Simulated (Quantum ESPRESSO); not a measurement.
# Electron bands of PbS

Galena (PbS), cubic, space group Fm3̄m (No. 225); a = 6.009 Å. These bands were computed with PBE in Quantum ESPRESSO (a plane-wave cutoff of 612 eV and 8 × 8 × 8 k-points). Dots are the computed points. Zero is the top of the valence band.

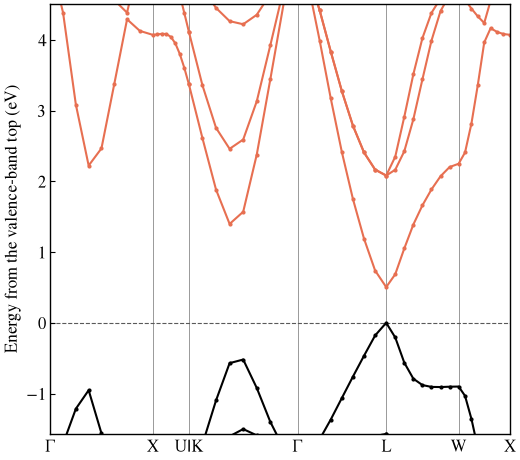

Both band edges lie at L on this path. The smallest gap on the path, 0.51 eV, is a vertical one to within 0.01 eV. The run leaves out spin–orbit coupling, which for Pb splits and shifts bands noticeably.

Measured cost of this study's runs, whether or not they are used above (Quantum ESPRESSO's pw.x, PBE, PbS, 2 atoms, cutoff 45 Ry), all on 4 MPI ranks of Intel Xeon Platinum 8375C at 2.90GHz (Ice Lake), shared host:

| run | k-mesh | wall time |
| --- | --- | --- |
| SCF | 8×8×8 | 11 s |
| bands at fixed density | – | 11 s |

Each time is that of one step. Some steps read the files of earlier runs, which need not all be listed here.

[This study's Quantum ESPRESSO runs used version 7.5.]
